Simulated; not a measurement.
# Neighbours in Al₂ZnTe₄, shell by shell

Al₂ZnTe₄ in the tetragonal space group I4̄, with a = 5.962 Å and c = 11.771 Å. The picture shows the structure after relaxing cell and atoms with PBEsol.

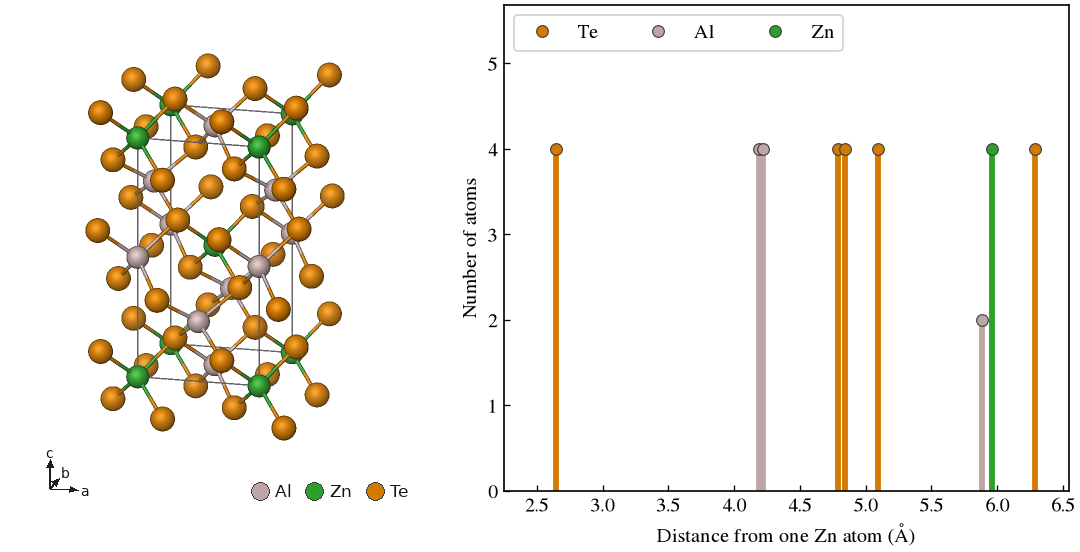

Counting outward from one Zn, the atoms come in shells: 4 Te at 2.64 Å, 4 Al at 4.19 Å, 4 Al at 4.22 Å and 4 Te at 4.79 Å. A pair distribution function has its peaks at these distances, each broadened by the atoms' motion. The nearest other Zn atoms lie 5.96 Å away, 2.25 times as far as the first shell.

| distance (Å) | element | atoms |
| --- | --- | --- |
| 2.644 | Te | 4 |
| 4.189 | Al | 4 |
| 4.216 | Al | 4 |
| 4.793 | Te | 4 |
| 4.844 | Te | 4 |
| 5.094 | Te | 4 |
| 5.885 | Al | 2 |
| 5.962 | Zn | 4 |
| 6.290 | Te | 4 |

Whether Al₂ZnTe₄ takes this structure at room conditions isn't tested here.

Run time: 1.7 min on 1 thread of Intel Xeon 6975P-C (Granite Rapids), shared host (cell relaxation, PBEsol, Al2ZnTe4, 7 atoms, k-mesh 6×6×6, cutoff 420 eV).
